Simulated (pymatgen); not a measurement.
# K₂PO₃F: X-ray and neutron lines compared

K₂PO₃F, orthorhombic, space group Pnma (No. 62); a = 7.543 Å, b = 5.953 Å and c = 10.160 Å. The two patterns below are simulations from the same structure, for Co Kα₁ radiation (1.7890 Å) and neutrons of 1 Å (without magnetic scattering). The axis Q = 4π sin θ/λ doesn’t depend on the wavelength, so lines of the same planes stand at the same place.

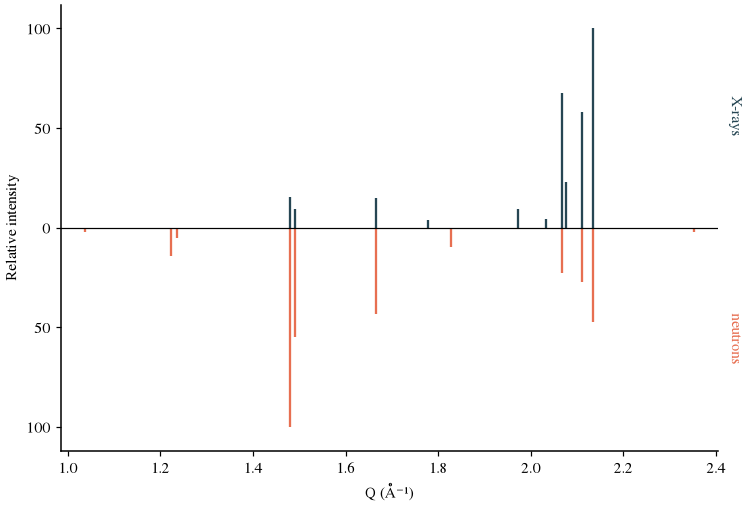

In the range that both cover, (013) (d = 2.944 Å) is the strongest line with X-rays and (111) (d = 4.245 Å) with neutrons. (111) goes from 16 % with X-rays to 100 % with neutrons. (013) goes from 100 % with X-rays to 48 % with neutrons. X-rays scatter from electrons, so K with 19 of them outweighs O with 8, and the atoms' scattering falls off towards high Q. Neutrons scatter from nuclei, without such a fall-off, and with scattering lengths that have nothing to do with the number of electrons: 3.7 fm for K, 5.1 fm for P, 5.7 fm for F and 5.8 fm for O. The X-ray pattern was computed with B factors of 1.2 to 1.8 Å², the neutron pattern with B factors of 1.0 to 1.4 Å². Both patterns are scaled to their strongest line in the range shown; lines under about 2 % are missing.

Wall times of the underlying runs (pymatgen, K2PO3F), all on 1 thread of Arm Neoverse V2, shared host:

| run | wall time |
| --- | --- |
| X-ray powder pattern | 1.2 s |
| neutron powder pattern | 1.2 s |
